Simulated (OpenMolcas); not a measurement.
Multiconfigurational calculation for Ni³⁺

System: Ni³⁺, among 6 point charges of −2.2 e at 2.07 Å, octahedron (Oh), whose field is part of the energies.
Method: state-averaged CASSCF, active space 7 electrons in the shell 3d, basis ANO-RCC-VDZP, DKH2 scalar Hamiltonian, spin-orbit coupling by RASSI with atomic mean-field integrals (OpenMolcas).

The input:
```
&GATEWAY
Coord
1

Ni 0.0 0.0 0.0
Basis=ANO-RCC-VDZP
Group=XYZ
NoMove
AngMom=0.0 0.0 0.0
AMFI
XField
3 Angstrom 0
2.070000 0.000000 0.000000 -2.200000
0.000000 2.070000 0.000000 -2.200000
0.000000 0.000000 2.070000 -2.200000
&SEWARD
&RASSCF
FileOrb=start.orb
Symmetry=1
Spin=4
nActEl=7 0 0
Inactive=3 6
Ras2=5 0
CIRoot=10 10 1
SDav=10
CIMx=300
Iter=120 100
PrWF=0.3
OrbListing=Nothing
MaxOrb=0
>>> COPY $Project.JobIph JOB001
&RASSCF
FileOrb=start.orb
Symmetry=1
Spin=2
nActEl=7 0 0
Inactive=3 6
Ras2=5 0
CIRoot=40 40 1
SDav=40
CIMx=300
Iter=120 100
PrWF=0.3
OrbListing=Nothing
MaxOrb=0
>>> COPY $Project.JobIph JOB002
&RASSI
NrOfJobIphs=2 10 40
1 2 3 4 5 6 7 8 9 10
1 2 3 4 5 6 7 8 9 10 11 12 13 14 15 16 17 18 19 20 21 22 23 24 25 26 27
28 29 30 31 32 33 34 35 36 37 38 39 40
IphNames
JOB001
JOB002
EJob
SpinOrbit
DIPRint=1.0
SOCoupling=1000.0
Subsets=2
Property=9
'ANGMOM' 1 'ANGMOM' 2 'ANGMOM' 3 'MLTPL  1' 1 'MLTPL  1' 2 'MLTPL  1' 3
'AMFI' 1 'AMFI' 2 'AMFI' 3
SOProperty=3
'ANGMOM' 1 'ANGMOM' 2 'ANGMOM' 3
```

The file start.orb holds starting orbitals from an earlier step. A driver script formed the levels outside the program, from RASSI's spin-orbit matrix and the active-space energies, averaged over the components of each term or state.

Hardware: 1 CPU thread, shared host.

Command:
```bash
OMP_NUM_THREADS=1 MOLCAS_MEM=1689 MOLCAS_PROJECT=a pymolcas a.inp > a.log  # once for each step of the input, in one work folder
```

Output (extracts):
```
--- SEWARD ---
Basis set label: NI.ANO-RCC...5S4P2D1F.

      Electronic valence basis set:
      ------------------
      Associated Effective Charge  28.000000 au
      Associated Actual Charge     28.000000 au
      Nuclear Model: Point charge

      Shell  nPrim  nBasis  Cartesian Spherical Contaminant
         s      21       5        X
         p      15       4        X
         d      10       2                 X
         f       6       1                 X
                  Relativistic Douglas-Kroll-Hess integrals:
                    - DKH order of Hamiltonian: 2
                    - DKH order of Properties : 0
                  Atomic mean-field integrals
--- RASSCF ---
Wave function specifications:
      -----------------------------

      Number of closed shell electrons          18
      Number of electrons in active shells       7
      Max number of holes in RAS1 space          0
      Max nr of electrons in RAS3 space          0
      Number of inactive orbitals                9
      Number of active orbitals                  5
      Number of secondary orbitals              20
      Spin quantum number                      1.5
      State symmetry                             1
Orbital specifications:
      -----------------------

      Symmetry species                           1   2
                                                ag  au
      Frozen orbitals                            0   0
      Inactive orbitals                          3   6
      Active orbitals                            5   0
      RAS1 orbitals                              0   0
      RAS2 orbitals                              5   0
      RAS3 orbitals                              0   0
      Secondary orbitals                         7  13
      Deleted orbitals                           0   0
      Number of basis functions                 15  19
      Number of CSFs                            10
      Number of root(s) required                10
      Iter CI   SX   CI       RASSCF       Energy    max ROT     max BLB   max BLB  Level Ln srch  Step   QN
          iter iter root      energy       change     param      element    value   shift minimum  type update
 Nr of preliminary CI iterations:   1
      Total energies have been shifted. Add                -1000.00 au
        1   1    6    0  -526.65408150    0.00E+00  -1.65E-01*   8  15 1  6.60E-01*  0.00   0.00    SX    NO
        2   1    6    0  -526.96191366   -3.08E-01*  6.98E-02    6  12 2  4.30E-01*  0.37   0.00    SX    NO
        3   1    5    0  -527.02384647   -6.19E-02*  4.47E-02    4  10 2 -1.78E-01*  0.07   0.00    SX    NO
        4   1    5    0  -527.03582139   -1.20E-02*  3.06E-02    6  12 2  1.30E-01*  0.25   0.00    SX    NO
        5   1    5    0  -527.04286993   -7.05E-03* -1.15E-02    6  12 2 -8.46E-02*  0.13   0.61    QN   YES
        6   1    4    0  -527.04773685   -4.87E-03* -2.39E-04    6  12 2 -2.61E-03*  0.17   1.02    QN   YES
        7   1    4    0  -527.04773941   -2.56E-06*  2.12E-05    4  10 2 -1.60E-04*  0.17   1.04    QN   YES
        8   1    3    0  -527.04773943   -1.49E-08* -6.79E-06    4  11 1 -1.99E-05   0.17   1.18    QN   YES
        9   1    3    0  -527.04773943   -5.27E-10   4.17E-07    4  10 2  2.22E-06   0.17   1.04    QN   YES
      Convergence after  9 iterations
       10   1    3    0  -527.04773943   -1.14E-12   4.17E-07    6  12 2  3.89E-07   0.17   1.04    QN   YES
      Natural orbitals and occupation numbers for root  1
      sym 1:   1.103930   1.000000   1.896070   1.896070   1.103930
      Natural orbitals and occupation numbers for root  2
      sym 1:   1.847948   1.152052   1.152052   1.847948   1.000000
      Natural orbitals and occupation numbers for root  3
      sym 1:   1.899120   1.899120   1.100880   1.100880   1.000000
::    RASSCF root number  1 Total energy:  -1527.08552627
::    RASSCF root number  2 Total energy:  -1527.08552627
::    RASSCF root number  3 Total energy:  -1527.08552627
::    RASSCF root number  4 Total energy:  -1527.07379200
::    RASSCF root number  5 Total energy:  -1527.07379200
::    RASSCF root number  6 Total energy:  -1527.07379200
::    RASSCF root number  7 Total energy:  -1527.05936031
::    RASSCF root number  8 Total energy:  -1526.98002640
::    RASSCF root number  9 Total energy:  -1526.98002640
::    RASSCF root number 10 Total energy:  -1526.98002640
--- RASSCF ---
Wave function specifications:
      -----------------------------

      Number of closed shell electrons          18
      Number of electrons in active shells       7
      Max number of holes in RAS1 space          0
      Max nr of electrons in RAS3 space          0
      Number of inactive orbitals                9
      Number of active orbitals                  5
      Number of secondary orbitals              20
      Spin quantum number                      0.5
      State symmetry                             1
Orbital specifications:
      -----------------------

      Symmetry species                           1   2
                                                ag  au
      Frozen orbitals                            0   0
      Inactive orbitals                          3   6
      Active orbitals                            5   0
      RAS1 orbitals                              0   0
      RAS2 orbitals                              5   0
      RAS3 orbitals                              0   0
      Secondary orbitals                         7  13
      Deleted orbitals                           0   0
      Number of basis functions                 15  19
      Number of CSFs                            40
      Number of root(s) required                40
      Iter CI   SX   CI       RASSCF       Energy    max ROT     max BLB   max BLB  Level Ln srch  Step   QN
          iter iter root      energy       change     param      element    value   shift minimum  type update
 Nr of preliminary CI iterations:   1
      Total energies have been shifted. Add                -1000.00 au
        1   1    3    0  -526.90829964    0.00E+00  -5.68E-03    7  14 1 -1.75E-02*  0.17   0.00    SX    NO
        2   1    5    0  -526.90857494   -2.75E-04*  2.73E-03    6  12 2 -1.51E-02*  0.15   0.00    SX    NO
        3   1    5    0  -526.90863543   -6.05E-05* -2.13E-03    6  12 2  7.94E-03*  0.16   0.00    SX    NO
        4   1    5    0  -526.90866308   -2.77E-05* -1.44E-03    6  12 2 -5.99E-03*  0.15   0.00    SX    NO
        5   1    4    0  -526.90867622   -1.31E-05*  5.91E-04    6  12 2  4.10E-03*  0.16   0.59    LS   YES
        6   1    3    0  -526.90868875   -1.25E-05*  6.64E-06    6  12 2 -4.16E-05   0.16   1.00    QN   YES
        7   1    3    0  -526.90868875   -1.94E-09  -1.17E-06    6  12 2 -9.58E-06   0.16   1.21    QN   YES
      Convergence after  7 iterations
        8   1    3    0  -526.90868875   -6.43E-11  -1.17E-06    8  15 1  5.54E-08   0.16   1.21    QN   YES
      Natural orbitals and occupation numbers for root  1
      sym 1:   1.816635   1.753289   0.536699   1.150722   1.742656
      Natural orbitals and occupation numbers for root  2
      sym 1:   1.788431   1.799064   0.536699   1.725085   1.150722
      Natural orbitals and occupation numbers for root  3
      sym 1:   1.144684   1.273627   1.487337   1.510116   1.584237
::    RASSCF root number  1 Total energy:  -1526.98729195
::    RASSCF root number  2 Total energy:  -1526.98729195
::    RASSCF root number  3 Total energy:  -1526.98246259
::    RASSCF root number  4 Total energy:  -1526.98246259
::    RASSCF root number  5 Total energy:  -1526.98246259
::    RASSCF root number  6 Total energy:  -1526.98193703
::    RASSCF root number  7 Total energy:  -1526.98193703
::    RASSCF root number  8 Total energy:  -1526.98193703
::    RASSCF root number  9 Total energy:  -1526.97771189
::    RASSCF root number 10 Total energy:  -1526.95252259
::    RASSCF root number 11 Total energy:  -1526.95252259
::    RASSCF root number 12 Total energy:  -1526.95252259
::    RASSCF root number 13 Total energy:  -1526.94982230
::    RASSCF root number 14 Total energy:  -1526.94982230
::    RASSCF root number 15 Total energy:  -1526.94982230
::    RASSCF root number 16 Total energy:  -1526.94768676
::    RASSCF root number 17 Total energy:  -1526.94768676
::    RASSCF root number 18 Total energy:  -1526.94768676
::    RASSCF root number 19 Total energy:  -1526.94592704
::    RASSCF root number 20 Total energy:  -1526.94592704
::    RASSCF root number 21 Total energy:  -1526.93804818
::    RASSCF root number 22 Total energy:  -1526.93804818
::    RASSCF root number 23 Total energy:  -1526.93804818
::    RASSCF root number 24 Total energy:  -1526.93510493
::    RASSCF root number 25 Total energy:  -1526.93510493
::    RASSCF root number 26 Total energy:  -1526.93246389
::    RASSCF root number 27 Total energy:  -1526.93246389
::    RASSCF root number 28 Total energy:  -1526.93246389
::    RASSCF root number 29 Total energy:  -1526.85231294
::    RASSCF root number 30 Total energy:  -1526.85231294
--- RASSI ---
SPIN-FREE ENERGIES:
  (Shifted by EMIN (a.u.) =      -1527.0855262714)

 SF State       Relative EMIN(au)   Rel lowest level(eV)    D:o, cm**(-1)      L_eff

     1             0.0000000000        0.0000000000              0.0000         3.0
     2             0.0000000000        0.0000000000              0.0000         3.0
     3             0.0000000000        0.0000000000              0.0000         3.0
     4             0.0117342758        0.3193059110           2575.3759         3.0
     5             0.0117342758        0.3193059110           2575.3759         3.0
     6             0.0117342758        0.3193059110           2575.3759         3.0
     7             0.0261659601        0.7120120479           5742.7645         3.0
    11             0.0982343227        2.6730920964          21559.9418         4.0
    12             0.0982343227        2.6730920964          21559.9418         4.0
    13             0.1030636825        2.8045056713          22619.8637         4.0
    14             0.1030636825        2.8045056713          22619.8637         4.0
    15             0.1030636825        2.8045056713          22619.8637         4.0
    16             0.1035892446        2.8188069452          22735.2113         4.1
    17             0.1035892446        2.8188069452          22735.2113         4.1
    18             0.1035892446        2.8188069452          22735.2113         4.1
    10             0.1054998751        2.8707978496          23154.5462         1.0
     8             0.1054998751        2.8707978496          23154.5462         1.0
     9             0.1054998751        2.8707978496          23154.5462         1.0
    19             0.1078143816        2.9337787817          23662.5217         4.0
    20             0.1330036823        3.6192145701          29190.9341         2.8
    21             0.1330036823        3.6192145701          29190.9341         2.8
    22             0.1330036823        3.6192145701          29190.9341         2.8
    23             0.1357039687        3.6926931064          29783.5785         5.0
    24             0.1357039687        3.6926931064          29783.5785         5.0
    25             0.1357039687        3.6926931064          29783.5785         5.0
    26             0.1378395093        3.7508041282          30252.2755         4.7
    27             0.1378395093        3.7508041282          30252.2755         4.7
    28             0.1378395093        3.7508041282          30252.2755         4.7
    29             0.1395992337        3.7986886676          30638.4904         4.9
    30             0.1395992337        3.7986886676          30638.4904         4.9
    31             0.1474780900        4.0130832691          32367.6994         4.1
    32             0.1474780900        4.0130832691          32367.6994         4.1
    33             0.1474780900        4.0130832691          32367.6994         4.1
    34             0.1504213424        4.0931732490          33013.6687         2.2
    35             0.1504213424        4.0931732490          33013.6687         2.2
    36             0.1530623826        4.1650396115          33593.3100         2.6
    37             0.1530623826        4.1650396115          33593.3100         2.6
    38             0.1530623826        4.1650396115          33593.3100         2.6
    39             0.2332133310        6.3460580262          51184.4098         3.0
    40             0.2332133310        6.3460580262          51184.4098         3.0
Eigenvalues of complex Hamiltonian:
   -----------------------------------
  (Shifted by EMIN (a.u.) =      -1527.0855262714)

 SO State       Relative EMIN(au)   Rel lowest level(eV)    D:o, cm**(-1)     J-value

     1            -0.0049180979        0.0000000000              0.0000         3.5
     2            -0.0049180979        0.0000000000              0.0000         3.5
     3            -0.0029920927        0.0524092738            422.7093         3.0
     4            -0.0029920927        0.0524092738            422.7093         3.5
     5            -0.0029920927        0.0524092738            422.7093         3.6
     6            -0.0029920927        0.0524092738            422.7093         3.3
     7             0.0003317719        0.1428562367           1152.2133         2.9
     8             0.0003317719        0.1428562367           1152.2133         2.9
     9             0.0003317719        0.1428562367           1152.2133         3.0
    10             0.0003317719        0.1428562367           1152.2133         3.1
    11             0.0021507537        0.1923532517           1551.4336         2.4
    12             0.0021507537        0.1923532517           1551.4336         2.4
    13             0.0109941494        0.4329943093           3492.3346         2.9
    14             0.0109941494        0.4329943093           3492.3346         2.9
    15             0.0113541520        0.4427904779           3571.3461         3.0
    16             0.0113541520        0.4427904779           3571.3461         3.0
    17             0.0113541520        0.4427904779           3571.3461         2.7
    18             0.0113541520        0.4427904779           3571.3461         2.7
    19             0.0128356220        0.4831033299           3896.4911         2.1
    20             0.0128356220        0.4831033300           3896.4911         2.3
    21             0.0128356220        0.4831033300           3896.4911         2.3
    22             0.0128356220        0.4831033300           3896.4911         2.1
    23             0.0133950046        0.4983249065           4019.2614         2.4
    24             0.0133950046        0.4983249065           4019.2614         2.4
    25             0.0273242421        0.8773587673           7076.3757         2.3
    26             0.0273242421        0.8773587673           7076.3757         2.2
    27             0.0273242421        0.8773587673           7076.3757         2.2
    28             0.0273242421        0.8773587673           7076.3757         2.3
    29             0.0966185741        2.7629536024          22284.7237         3.4
    30             0.0966185741        2.7629536024          22284.7237         3.4
    31             0.0966185741        2.7629536024          22284.7237         3.6
    32             0.0966185741        2.7629536024          22284.7237         3.6
    33             0.1004856824        2.8681829788          23133.4558         3.2
    34             0.1004856824        2.8681829788          23133.4558         3.2
    35             0.1004856824        2.8681829788          23133.4558         4.0
    36             0.1004856824        2.8681829788          23133.4558         4.0
    37             0.1034219865        2.9480838848          23777.9001         2.0
    38             0.1034219865        2.9480838848          23777.9001         2.0
    39             0.1035439848        2.9514036275          23804.6756         2.0
    40             0.1035439848        2.9514036275          23804.6756         2.4
    41             0.1035439848        2.9514036275          23804.6756         1.9
Weights of the five most important spin-orbit-free states for each spin-orbit state.

 SO State  Total energy (au)           Spin-free states, spin, and weights
 -------------------------------------------------------------------------------------------------------
    1        -0.004918       2 1.5  0.3269    3 1.5  0.3269    1 1.5  0.3269    4 1.5  0.0057    5 1.5  0.0057
    2        -0.004918       3 1.5  0.3269    2 1.5  0.3269    1 1.5  0.3269    6 1.5  0.0057    5 1.5  0.0057
    3        -0.002992       3 1.5  0.5043    2 1.5  0.3053    1 1.5  0.1133    6 1.5  0.0293    5 1.5  0.0236
    4        -0.002992       3 1.5  0.4949    1 1.5  0.2303    2 1.5  0.1977    6 1.5  0.0267    4 1.5  0.0258
    5        -0.002992       1 1.5  0.4509    2 1.5  0.3744    3 1.5  0.0976    4 1.5  0.0278    5 1.5  0.0276
    6        -0.002992       1 1.5  0.4360    2 1.5  0.3532    3 1.5  0.1337    5 1.5  0.0261    6 1.5  0.0243
    7         0.000332       1 1.5  0.3565    2 1.5  0.3115    3 1.5  0.1773    6 1.5  0.0707    5 1.5  0.0450
    8         0.000332       3 1.5  0.3540    1 1.5  0.3049    2 1.5  0.1864    4 1.5  0.0606    5 1.5  0.0500
    9         0.000332       2 1.5  0.4031    1 1.5  0.2433    3 1.5  0.1989    6 1.5  0.0610    5 1.5  0.0452
   10         0.000332       3 1.5  0.3969    2 1.5  0.2261    1 1.5  0.2223    4 1.5  0.0617    5 1.5  0.0588
   11         0.002151       2 1.5  0.3228    3 1.5  0.3228    1 1.5  0.3228    6 1.5  0.0102    4 1.5  0.0102
   12         0.002151       2 1.5  0.3228    3 1.5  0.3228    1 1.5  0.3228    4 1.5  0.0102    6 1.5  0.0102
```

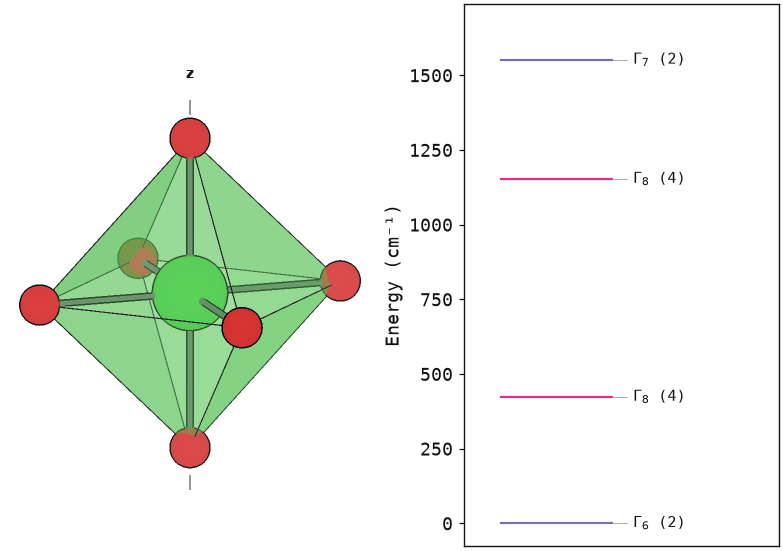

*Ni³⁺ (3d⁷) among 6 point charges of −2.2 e at 2.07 Å, arranged as: octahedron (Oh), with its levels. Labels give the representation in O, Td, D4 or D3 as the site allows (double group for half-integer spin) where it could be assigned and, in brackets, the degeneracy; spin-free states, where drawn, share the zero of the spin-orbit levels.*

The ground level is Γ₆, a Kramers doublet, 100 % from states of spin multiplicity 4. Its principal g values are 4.79, 4.79 and 4.79, isotropic. The next level lies at 423 cm⁻¹ (Γ₈).

Key numbers:

| quantity | value |
| --- | --- |
| outcome | converged |
| energy of the lowest spin-free term | −1527.08553 hartree |
| energy of the lowest spin-orbit level | −1527.09044 hartree |
| largest spread among components of a term | 0.0 cm⁻¹ |
| wall time | 9.2 s |

Remarks:

Without dynamic correlation the splittings between terms come out too large, often by 20 to 50 %. To bear in mind: point charges lack covalency, field too small at true ligand charges; small active space favours high spin, ground spin may be wrong.
